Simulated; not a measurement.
# How the atoms sit in TlBiS₂

TlBiS₂, trigonal, space group R3̄m (No. 166), with a = 4.085 Å and c = 21.706 Å. This is the relaxed structure, by PBEsol.

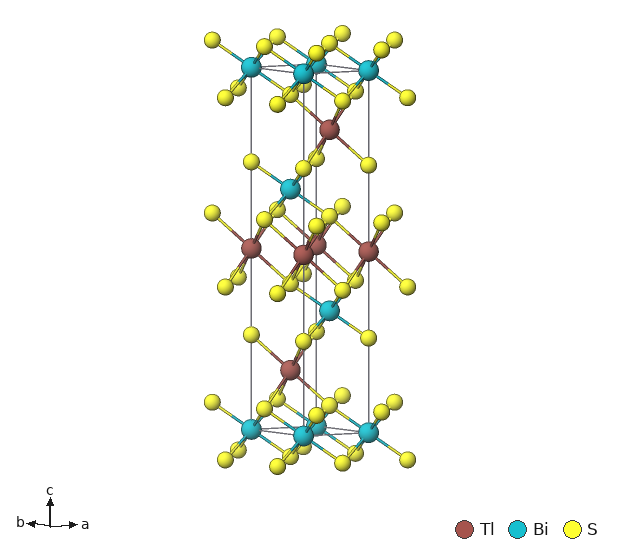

Thin lines mark the conventional cell. Atoms beyond the cell are drawn where they complete the neighbours of those inside.

Around each Tl lie six S, at the corners of a distorted octahedron, 3.13 Å away. Each Bi has six S neighbours, 2.83 Å away, at the corners of an octahedron. The TlS₆ octahedra share edges with one another. The BiS₆ octahedra share edges with one another. Each S is bound to three Bi and three Tl. The bonds link all atoms into one three-dimensional net.

With 3 formula units in a cell of 313.6 Å³ the density is 7.58 g/cm³.

Cost of the run (cell relaxation, PBEsol, TlBiS2, 4 atoms, k-mesh 9×9×9, cutoff 420 eV): 12 s of wall time on 4 threads of Arm Neoverse V2, shared host.
